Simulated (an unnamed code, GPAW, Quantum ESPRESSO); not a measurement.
# Bands by layer and vacuum level of monolayer ZrSeS, part 9 of 9

How far below the vacuum do the levels of monolayer ZrSeS lie, and where along the normal do they sit?

unnamed code, Quantum ESPRESSO 7.5 and GPAW 26.7.0; DFT, LDA, plane-wave PAW, default files, scalar-relativistic (the session's first sound run).

So far. Step 2 (The crystal that the slab is cut from): At this lattice the functional leaves a pressure of -4.4 GPa, which narrows the bands against the functional's own equilibrium. Step 4 (Bands by layer): The largest force component on a free atom is 0.107 eV/Å. The relaxation held a dispersion term that this run leaves out, so the two needn't agree; the term doesn't enter the levels.

### 11. GPAW with atomic orbitals

This step: DFT, LDA, PAW datasets of GPAW, numerical atomic orbitals (LCAO), scalar-relativistic (GPAW 26.7.0).

An atomic-orbital basis pays off in large cells; this run shows what it costs in accuracy.

Contents of run.py:

```python
import json
import numpy as np
from ase import Atoms
from ase.parallel import paropen
from gpaw import GPAW, PW, FermiDirac, Mixer, MixerDif, setup_paths

atoms = Atoms(['S', 'Zr', 'Se'],
              cell=[[3.750024, 0.0, 0.0], [-1.875012, 3.247616, 0.0], [0.0, 0.0, 17.997288]],
              scaled_positions=[[0.333333, 0.666667, 0.580424], [0.0, -0.0, 0.50668], [0.666667, 0.333333, 0.419396]],
              pbc=(True, True, False))
params = dict(mode='lcao',
              xc='LDA',
              kpts={'size': (12, 12, 1), 'gamma': True},
              occupations=FermiDirac(0.02),
              nbands=-8,
              maxiter=200,
              txt='gs.txt',
              basis='dzp',
              h=0.2,
              mixer=Mixer(0.05, 8, 80),
              poissonsolver={'dipolelayer': 'xy'})
atoms.calc = calc = GPAW(**params)
atoms.get_potential_energy()
ef = calc.get_fermi_level()
nk, ns = len(calc.get_ibz_k_points()), calc.get_number_of_spins()
out = dict(free=atoms.get_potential_energy(force_consistent=True), ef=ef, nel=calc.get_number_of_electrons(), cell=atoms.cell[:], frac=atoms.get_scaled_positions(wrap=False),
           eig=[[calc.get_eigenvalues(k, s) for k in range(nk)] for s in range(ns)], forces=atoms.get_forces(apply_constraint=False))
out['v'] = calc.get_electrostatic_potential().mean(axis=(0, 1))
out['site_potential'] = calc.get_atomic_electrostatic_potentials()
dos = calc.dos(shift_fermi_level=False)
e = ef + np.arange(-30, 12, 0.05)
out['e'], out['dos'] = e - ef, dos.raw_dos(e, width=0.12)
kpts = [[0.333333, 0.333333, 0.0], [0.316667, 0.316667, 0.0], [0.3, 0.3, 0.0], [0.283333, 0.283333, 0.0], ..., [0.35, 0.3, 0.0]]  # list cut here
bands = calc.fixed_density(kpts=kpts, symmetry='off', txt='bands.txt')
out['band_e'] = [[bands.get_eigenvalues(k, s) for k in range(len(kpts))] for s in range(ns)]
bands.write('bands.gpw', mode='all')
with paropen('out.json', 'w') as f:
    json.dump(out, f, default=lambda a: a.tolist())
```

The run is started by

```sh
OMP_NUM_THREADS=1 mpirun -n 4 gpaw python run.py > run.log
```

Numbers of over 12 decimals in the logs are rounded to 6 here.

Output:

```text
__  _  _
 | _ |_)|_||  |
 |__||  | ||/\| - 26.7.0

units:  Angstrom and eV
cores:  4
OpenMP: True

Versions:

Paths:

Git-hashes:

OMP_NUM_THREADS: 1

Environment variables:
  GPAW_CPUPY:          False
  GPAW_DEBUG:          False
  GPAW_MPI_BACKEND:    cgpaw
  GPAW_MPI_OPTIONS:    None
  GPAW_NO_C_EXTENSION: False
  GPAW_NO_GPU_MPI:     False
  GPAW_TRACE:          False
  GPAW_USE_GPUS:       False

Input parameters:
  mode=LCAO(),
  basis={'default': 'dzp'},
  h=0.2,
  kpts=MonkhorstPack(size=(12, 12, 1), gamma=True),
  maxiter=200,
  mixer=Pulay(name='pulay', nmaxold=8, beta=0.05, weight=80, sigma=0.015, g_ss=None),
  nbands=-8,
  occupations=Occupations(name='fermi-dirac', width=0.02, fixmagmom=False),
  poissonsolver=PoissonSolver(dipolelayer='xy'),
  xc=XC(name='LDA')

        S

       Zr
            Se

Atoms  # Å, Bohr magnetons
|   | symbol |         x |        y |         z |    initial magnetic moments |
|---|--------|-----------|----------|-----------|-----------------------------|
| 0 |      S | -0.000002 | 2.165078 | 10.446058 | ( 0.0000,  0.0000,  0.0000) |
| 1 |     Zr |  0.000000 | 0.000000 |  9.118866 | ( 0.0000,  0.0000,  0.0000) |
| 2 |     Se |  1.875014 | 1.082538 |  7.547991 | ( 0.0000,  0.0000,  0.0000) |

Unit cell  # Å
| periodic |         x |        y |         z |   lengths |     angles |
|----------|-----------|----------|-----------|-----------|------------|
|      yes |  3.750024 | 0.000000 |  0.000000 |  3.750024 |  90.000000 |
|      yes | -1.875012 | 3.247616 |  0.000000 |  3.750024 |  90.000000 |
|       no |  0.000000 | 0.000000 | 17.997288 | 17.997288 | 120.000000 |

Number of symmetries: 1
Symmetry operations  # r_c * U_cc + t_c -> r_c
|   | kind |            matrix            |
|---|------|------------------------------|
| 0 |  E   |  1, 0, 0,  0, 1, 0,  0, 0, 1 |

BZ-sampling:
  Number of BZ points: 144
  Number of IBZ points: 74

  Monkhorst-Pack size: [12, 12, 1]
  Monkhorst-Pack shift: [0.041667, 0.041667, 0.0]

K-points  # in reciprocal-cell coordinates
|     |                                coordinates |     weight |
|-----|--------------------------------------------|------------|
|   0 | ( -0.00000000,  -0.00000000,   0.00000000) | 0.00694444 |
|   1 | ( -0.00000000,   0.08333333,   0.00000000) | 0.01388889 |
|   2 | ( -0.00000000,   0.16666667,   0.00000000) | 0.01388889 |
|   3 | ( -0.00000000,   0.25000000,   0.00000000) | 0.01388889 |
|   4 | ( -0.00000000,   0.33333333,   0.00000000) | 0.01388889 |
|   5 | ( -0.00000000,   0.41666667,   0.00000000) | 0.01388889 |
|   6 | ( -0.00000000,   0.50000000,   0.00000000) | 0.00694444 |
|   7 | (  0.08333333,  -0.41666667,   0.00000000) | 0.01388889 |
|   8 | (  0.08333333,  -0.33333333,   0.00000000) | 0.01388889 |
|   9 | (  0.08333333,  -0.25000000,   0.00000000) | 0.01388889 |
| ... |                                            |            |
[...]
basis functions: 55
Spin-components: 1 (collinear spins)
Bands:           20
Projectors:      16
Spin-degeneracy: 2
Datatype:        <class 'complex'>

  Storage: CPU
  Wave functions: 1_302_400 bytes (325_600 per core)

Parallelization:
  kpt:    4
  domain: 1
  band:   1

Density:
  Valence electrons: 24.0
  Components: 1
  Grid points: [16 16 88]
  Charge: 0.0  # |e|

Potential:
  Grid points: [16 16 88]

species:
  S:
    name:    Sulfur
    Z:       16.0
    valence: 6
    core:    10
    charge:  0.0  # [|e|]
    file:    S.LDA.gz
    compensation charges:
      type: gauss
      rc: 0.24  # [Å]
      lmax: 2
    cutoffs:
      filter: 1.77  # [Å]
      core: 1.66  # [Å]
    projectors
    | kind |    occ | energy [eV] | rcut [Å] |
    |------|--------|-------------|----------|
    |   3s |  2.000 |     -17.278 |    0.974 |
    |   3p |  4.000 |      -7.106 |    0.979 |
    |    s |        |       9.933 |    0.974 |
    |    p |        |      20.105 |    0.979 |
    |    d |        |       0.000 |    0.900 |

    LCAO basis set for S:
      Name: dzp
      File: S.dzp.basis.gz
      Number of radial functions: 5
      Number of spherical harmonics: 13
        l=0, rc=5.5156 Bohr: 3s-sz confined orbital
        l=1, rc=6.9375 Bohr: 3p-sz confined orbital
        l=0, rc=3.0469 Bohr: 3s-dz split-valence wave
        l=1, rc=3.9375 Bohr: 3p-dz split-valence wave
        l=2, rc=6.9375 Bohr: d-type Gaussian polarization
      Number of RI-basis functions 0

  Zr:
    name:    Zirconium
    Z:       40.0
    valence: 12
    core:    28
    charge:  0.0  # [|e|]
    file:    Zr.LDA.gz
    compensation charges:
      type: gauss
      rc: 0.40  # [Å]
      lmax: 2
    cutoffs:
      filter: 2.39  # [Å]
      core: 1.59  # [Å]
    projectors
    | kind |    occ | energy [eV] | rcut [Å] |
    |------|--------|-------------|----------|
    |   4s |  2.000 |     -54.491 |    1.323 |
    |   5s |  2.000 |      -4.587 |    1.323 |
    |   4p |  6.000 |     -32.510 |    1.334 |
    |   5p |  0.000 |      -1.548 |    1.334 |
    |   4d |  2.000 |      -3.736 |    1.244 |
    |    d |        |      23.475 |    1.244 |

    LCAO basis set for Zr:
      Name: dzp
      File: Zr.dzp.basis.gz
      Number of radial functions: 11
      Number of spherical harmonics: 29
[...]
l=2, rc=6.9375 Bohr: d-type Gaussian polarization
      Number of RI-basis functions 0

  Zr:
    name:    Zirconium
    Z:       40.0
    valence: 12
    core:    28
    charge:  0.0  # [|e|]
    file:    Zr.LDA.gz
    compensation charges:
      type: gauss
      rc: 0.40  # [Å]
      lmax: 2
    cutoffs:
      filter: 2.39  # [Å]
      core: 1.59  # [Å]
    projectors
    | kind |    occ | energy [eV] | rcut [Å] |
    |------|--------|-------------|----------|
    |   4s |  2.000 |     -54.491 |    1.323 |
    |   5s |  2.000 |      -4.587 |    1.323 |
    |   4p |  6.000 |     -32.510 |    1.334 |
    |   5p |  0.000 |      -1.548 |    1.334 |
    |   4d |  2.000 |      -3.736 |    1.244 |
    |    d |        |      23.475 |    1.244 |

    LCAO basis set for Zr:
      Name: dzp
      File: Zr.dzp.basis.gz
      Number of radial functions: 11
      Number of spherical harmonics: 29
        l=0, rc=3.8594 Bohr: 4s-sz confined orbital
        l=0, rc=10.2031 Bohr: 5s-sz confined orbital
        l=1, rc=4.4531 Bohr: 4p-sz confined orbital
        l=1, rc=13.3594 Bohr: 5p-sz confined orbital
        l=2, rc=7.9062 Bohr: 4d-sz confined orbital
        l=0, rc=2.2969 Bohr: 4s-dz split-valence wave
        l=0, rc=6.2344 Bohr: 5s-dz split-valence wave
        l=1, rc=2.7344 Bohr: 4p-dz split-valence wave
        l=1, rc=8.3594 Bohr: 5p-dz split-valence wave
        l=2, rc=4.6250 Bohr: 4d-dz split-valence wave
        l=1, rc=10.2031 Bohr: p-type Gaussian polarization
      Number of RI-basis functions 0

  Se:
    name:    Selenium
    Z:       34.0
    valence: 6
    core:    28
    charge:  0.0  # [|e|]
    file:    Se.LDA.gz
    compensation charges:
      type: gauss
      rc: 0.27  # [Å]
      lmax: 2
    cutoffs:
      filter: 1.77  # [Å]
      core: 2.67  # [Å]
    projectors
    | kind |    occ | energy [eV] | rcut [Å] |
    |------|--------|-------------|----------|
    |   4s |  2.000 |     -17.472 |    0.847 |
    |   4p |  4.000 |      -6.656 |    1.005 |
    |    s |        |       9.739 |    0.847 |
    |    p |        |      20.555 |    1.005 |
    |    d |        |       0.000 |    0.847 |

    LCAO basis set for Se:
      Name: dzp
      File: Se.dzp.basis.gz
      Number of radial functions: 5
      Number of spherical harmonics: 13
        l=0, rc=5.7344 Bohr: 4s-sz confined orbital
        l=1, rc=7.2656 Bohr: 4p-sz confined orbital
        l=0, rc=3.1875 Bohr: 4s-dz split-valence wave
        l=1, rc=4.2188 Bohr: 4p-dz split-valence wave
        l=2, rc=7.2656 Bohr: d-type Gaussian polarization
      Number of RI-basis functions 0

Reference energy: -174628.320279  # eV

eigensolver:
  <gpaw.new.lcao.eigensolver.LCAOEigensolver object at 0x7c1708cb260>
density mixing:
  Pulay-Mixer
  Linear mixing parameters: 0.05
  Old densities: 8
  Fourier metric: weight=80, sigma=0.015

occupation numbers:
  Fermi-Dirac:
    width: 0.0200  # eV

FastPoissonSolver using
    Stencil: 8*3+1=25 point O(h^6) finite-difference Laplacian
    FFT axes: [np.int64(0), np.int64(1)]
    FST axes: [np.int64(2)]

Dipole correction along z-axis
xc functional:
  name: None
interpolation: tri-quintic # 5. degree polynomial

convergence criteria:
- Maximum [total energy] change in last 3 cyles: 0.0005 eV / valence electron
- Maximum integral of absolute [dens]ity change: 0.0001 electrons / valence electron
- Maximum integral of absolute [eigenst]ate change: 4e-08 eV^2 / valence electron
maximum number of iterations: 200

SCF iterations
|iter     |      energy | eigst |  dens |
|---------|-------------|-------|-------|
|iter:   1|  -20.741327 |      c|       |
|iter:   2|  -20.640220 |      c| -1.21 |
|iter:   3|  -20.460103 |      c| -1.27 |
|iter:   4|  -20.419102 |      c| -1.43 |
|iter:   5|  -20.453283 |      c| -1.56 |
|iter:   6|  -20.398815 |      c| -1.59 |
|iter:   7|  -20.393717 |      c| -1.84 |
|iter:   8|  -20.384979 |      c| -2.06 |
|iter:   9|  -20.386978c|      c| -2.85 |
|iter:  10|  -20.384688c|      c| -2.39 |
|iter:  11|  -20.384673c|      c| -3.39 |
|iter:  12|  -20.384669c|      c| -3.74 |
|iter:  13|  -20.384669c|      c| -4.33c|

Converged in 13 steps
Energy contributions relative to reference atoms: (reference = -174628.320279)

Energy contributions:
  Kinetic:          27.243825
  Coulomb:         -28.761844
  Zero:              0.092868
  External:          0.000000
  Xc:              -18.959519
  Entropy:          -0.000000
  Spinorbit:         0.000000
  ----------------------------
  Free energy:     -20.384669
  Extrapolated:    -20.384669

dipole moment: (-6.359455, -12.118112, 0.004080)  # |e|*Ang

Fermi level: -5.724
Eigenvalues  # (at kpt = [-0.000, -0.000, 0.000])
| band index |      eig [eV] | occ [0-2] |
|------------|---------------|-----------|
|          0 |       -55.230 |     2.000 |
|        ... |               |           |
|          4 |       -19.064 |     2.000 |
|          5 |       -17.894 |     2.000 |
|          6 |       -10.181 |     2.000 |
|          7 |        -9.251 |     2.000 |
|          8 |        -9.251 |     2.000 |
|          9 |        -7.092 |     2.000 |
|         10 |        -6.090 |     2.000 |
|         11 |        -6.090 |     2.000 |
|         12 |        -5.008 |     0.000 |
|         13 |        -5.007 |     0.000 |
|         14 |        -3.894 |     0.000 |
|         15 |        -1.049 |     0.000 |
|         16 |        -1.048 |     0.000 |
|         17 |        -0.477 |     0.000 |
|         18 |         0.161 |     0.000 |
|         19 |         0.985 |     0.000 |

Gap: 0.766 eV
Transition (v -> c):
  (s=0, k=0, n=11, [-0.00, -0.00, 0.00]) -> (s=0, k=73, n=12, [0.50, 0.50, 0.00])
Direct/indirect transitions are different
Direct gap: 1.082 eV
Transition at: (s=0, k=0, n=11, [-0.00, -0.00, 0.00])
vacuum-level: 0.000  # V
Workfunctions: 5.693, 5.754 eV (top, bottom)

Forces  # eV/Ang
|        x |        y |        z |
|----------|----------|----------|
|  0.00044 | -0.00026 |  0.32770 |  # S    0
| -0.00059 |  0.00033 |  0.02224 |  # Zr   1
|  0.00025 | -0.00012 | -0.31788 |  # Se   2

```

This step gave:

| Quantity | Value |
| --- | --- |
| free energy | -20.38 eV |
| Fermi energy | -5.724 eV |
| gap on the k-mesh | 0.7658 eV |
| ionisation potential, upper face | 6.060 eV |
| upper vacuum level less the lowest empty level (Kohn–Sham affinity) | 5.294 eV |
| ionisation potential, lower face | 6.120 eV |

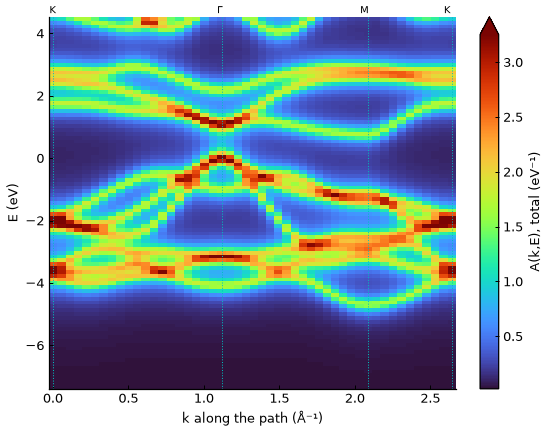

A(k,E), total over k along the path and E. Zero: valence-band maximum.

Peaks of A(k,E) at the labelled points: for each region the eleven nearest the zero at most, each over 6 % of that point's highest, and the highest may be left out; weight and spread sum the levels within three half widths or 0.3 eV, so near peaks share levels. Peaks of the spectral function, the first 40 of 67 rows:

```csv
point,weight on,E (eV),A (1/eV),weight near the peak,rms spread of levels (eV)
K,total,-3.55,3.785,3,0.133
K,total,-1.99,4.097,3,0.093
K,total,1.75,1.796,1,0
K,total,2.49,2.171,2,0.17
K,total,2.77,2.127,2,0.17
K,top,-3.77,1.332,1.119,0.129
K,top,-2.09,1.1,0.843,0.107
K,top,1.75,0.336,0.192,0
K,top,2.49,0.293,0.278,0.168
K,top,2.77,0.321,0.278,0.168
K,middle,-3.53,0.587,0.438,0.129
K,middle,-2.01,0.794,0.55,0.075
K,middle,1.75,0.858,0.482,0
K,middle,2.49,1.049,0.954,0.169
K,middle,2.77,0.987,0.954,0.169
K,bottom,-3.51,1.176,0.737,0.036
K,bottom,-1.95,1.625,1.094,0.066
K,bottom,1.75,0.15,0.072,0
K,bottom,2.49,0.317,0.305,0.169
K,bottom,2.77,0.333,0.305,0.169
Γ,total,-4.09,1.755,1,0
Γ,total,-3.15,3.287,2,0
Γ,total,-0.99,1.788,1,0
Γ,total,0.01,3.384,2,0
Γ,total,1.09,3.373,2,0
Γ,total,2.19,1.752,1,0
Γ,top,-4.09,0.559,0.318,0
Γ,top,-3.15,1.123,0.687,0
Γ,top,-0.99,0.435,0.24,0
Γ,top,0.01,0.924,0.554,0
Γ,top,1.09,0.515,0.288,0
Γ,top,2.19,0.561,0.332,0
Γ,middle,-4.09,0.592,0.344,0
Γ,middle,-3.15,0.947,0.576,0
Γ,middle,-0.99,0.293,0.163,0
Γ,middle,0.01,0.264,0.124,0
Γ,middle,1.09,1.468,0.908,0
Γ,middle,2.19,0.323,0.168,0
Γ,bottom,-4.09,0.335,0.197,0
Γ,bottom,-3.15,0.358,0.208,0
```

From the valence-band maximum. Table of planar mean, electrostatic potential by z:

```csv
z (Å),"planar mean, electrostatic potential (eV)"
0,6.09
1,6.12
2,6.12
3,6.12
4,6.12
5,6.11
6,5.79
7,-1.67
8,-7.04
9,-15.3
10,-7.79
11,-0.490
12,5.80
13,6.05
14,6.06
15,6.06
16,6.06
17,6.06
```

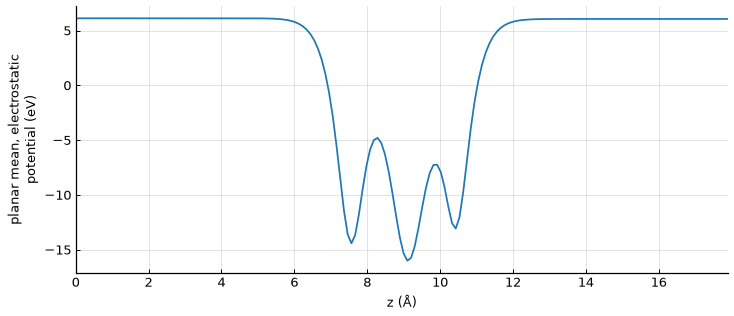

Planar mean, electrostatic potential against z.

The DOS has structure finer than the step of the table below, so its rows give means over 1 eV, whole bins alone (the curve runs from -14.2 to 5.92 eV). Peaks (eV: height): -11.9: 7.92, -3.5: 5.36, -2.9: 5.29, -2.5: 4.39, -1.4: 4.34, 2.8: 6.87, 4.6: 3.72.

The DOS by E, zero at the valence-band maximum; means over each step:

```csv
E (eV),DOS (states/eV/cell)
-13,0.401
-12,3.58
-11,0.0186
-10,0
-9,0
-8,0
-7,0
-6,0
-5,0.227
-4,2.45
-3,3.95
-2,2.33
-1,2.79
0,0.255
1,1.59
2,1.93
3,2.48
4,1.05
5,2.58
```

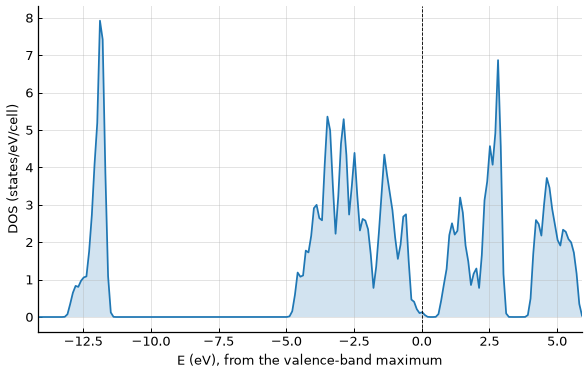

DOS, plotted against E.

Levels are drawn here with a half width of 0.2 eV, so heights of A(k,E) don't compare between steps with other widths.

### 12. The programs side by side

Each program ran the same cell and functional with its own potentials and basis. Levels are from each run's zero of energy. The LCAO run uses a double-zeta polarised basis, which isn't converged: its levels can miss those of plane waves by tenths of an eV or more, filled ones included.

```csv
quantity,unnamed code,QE,GPAW,GPAW LCAO
"ionisation potential, upper face (eV)",6.07,6.08,6.08,6.06
level at K (eV),-2.05,-2.05,-2.04,-1.98
level at K (eV),-1.89,-1.89,-1.88,-1.90
level at K (eV),-1.80,-1.81,-1.80,-1.90
level at K (eV),1.82,1.82,1.82,1.74
level at Γ (eV),-1.00,-1.00,-1.00,-1.00
level at Γ (eV),0.00,0.00,0.00,0.00
level at Γ (eV),1.21,1.21,1.21,1.08
level at Γ (eV),2.23,2.23,2.23,2.20
level at M (eV),-2.43,-2.43,-2.43,-2.53
level at M (eV),-1.33,-1.33,-1.33,-1.38
level at M (eV),-1.07,-1.07,-1.07,-1.15
level at M (eV),0.85,0.85,0.86,0.77
```

### 13. Summary of results

```json
{
  "ionisation potential": "6.07 eV (upper face; lower face 6.18 eV)",
  "electron affinity (Kohn–Sham)": "5.22 eV (slab's lowest empty level against the upper vacuum)"
}
```

In words: The valence top of monolayer ZrSeS lies 6.07 eV (upper face; lower face 6.18 eV) below the vacuum and the lowest empty level 5.22 eV below the vacuum of the upper face. The gap on the path is indirect, from Γ to M. The scalar-relativistic gap is 0.27 eV wider than in the crystal as given, the usual direction, since the bands that disperse along the stacking narrow in few sheets; relaxation of the sheet may add to it. At 21.2 eV the valence spectrum has its highest listed peaks within 10.2 eV at 1.2 eV (mixed, Zr 4d leading) and 2.7 eV (Zr 4d). At 1486.7 eV the valence spectrum has its highest listed peaks within 13 eV at 1.2 eV (Se 4p), 2.7 eV (mixed, Zr 4d leading) and 11.8 eV (S 3s), and the deeper Zr 4p line at 27.1 eV is higher still (without the spin–orbit splitting that a measurement shows). The shell named is the one with most of the intensity, cross sections included, not always the one with most states there. In the main run, from 1486.7 eV towards hard X-rays the Se 4s share grows by 10 points, as its cross section falls more slowly with photon energy than those of the shells it gains on. With PBEsol, the ionisation potential moves from 6.07 to 5.90 eV. The plane-wave programs agree on the ionisation potential, upper face to 0.01 eV. Over the 12 levels in this table, those of QE differ from the unnamed code's by 0.001 eV on average and 0.003 eV at most, matching each to the nearest level within 0.3 eV. Over the 12 levels in this table, those of GPAW differ from the unnamed code's by 0.003 eV on average and 0.009 eV at most, matching each to the nearest level within 0.3 eV. Over the 12 levels in this table, those of GPAW LCAO differ from the unnamed code's by 0.061 eV on average and 0.125 eV at most, matching each to the nearest level within 0.3 eV. The structure comes from a computed Materials Project entry, not from a measurement. The in-plane lattice is the parent's, not this functional's own, and band edges are sensitive to such strain. The affinity uses the Kohn–Sham gap, which is too small, so the true affinity is lower and the true ionisation potential usually higher.

[Logs are printed without paths, hosts, clocks, repeated set-up lines and the standing remarks that a program may print on its own settings, such as how far it seeks lower states.]

[Hosts, paths, dates, database ids (printed as entryN), source tags and the programs' standing remarks are cut or masked in the printed files.]

[Maps of the electrostatic potential energy from the unnamed code leave out the sawtooth potential of an applied field or a dipole correction, so their vacuum need not be flat; work functions include it.]
